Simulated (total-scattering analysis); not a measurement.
# Cu₃Au-type Ni₃Pt from 200 to 2520 K: peaks of G(r) and thermal motion

500 atoms of Cu₃Au-type Ni₃Pt were heated step by step at zero pressure. The method: classical molecular dynamics, EAM universal-3 functions (Foiles, Baskes and Daw, Phys. Rev. B 33, 7983 (1986)). On the left stands the X-ray G(r) at four temperatures, each an average over 5.2 ps, on the right the mean square displacement along one direction.

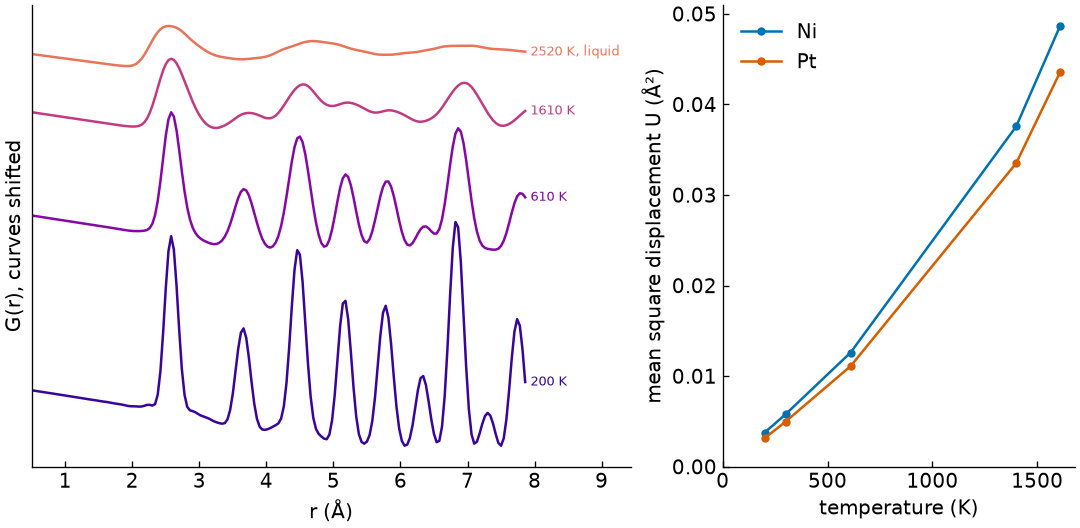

The peaks of G(r) are the distances between atoms; small ripples between them can come from the limited range of Q. Heating makes them wider and lower, since every atom swings further: U of Ni grows from 0.0038 Å² at 200 K to 0.049 Å² at 1610 K. Over that range T rises 8.1-fold and U between 13.0-fold (Ni) and 13.9-fold (Pt), more than in proportion, since the vibrations aren't quite harmonic. The motion is classical, so U goes to zero with the temperature; real atoms keep their zero-point motion. The crystal still holds at 1610 K, and the run at 2520 K is liquid. The melting point can't be read off from that: a small perfect crystal without a surface overheats, so it may even lie below 1610 K.

Values given without a source come from calculations.

Run time: 24 s on 1 thread of AMD EPYC 7R43 (Zen 3), shared host (LAMMPS, dynamics of 29018 steps in all, Ni3Pt, 500 atoms).
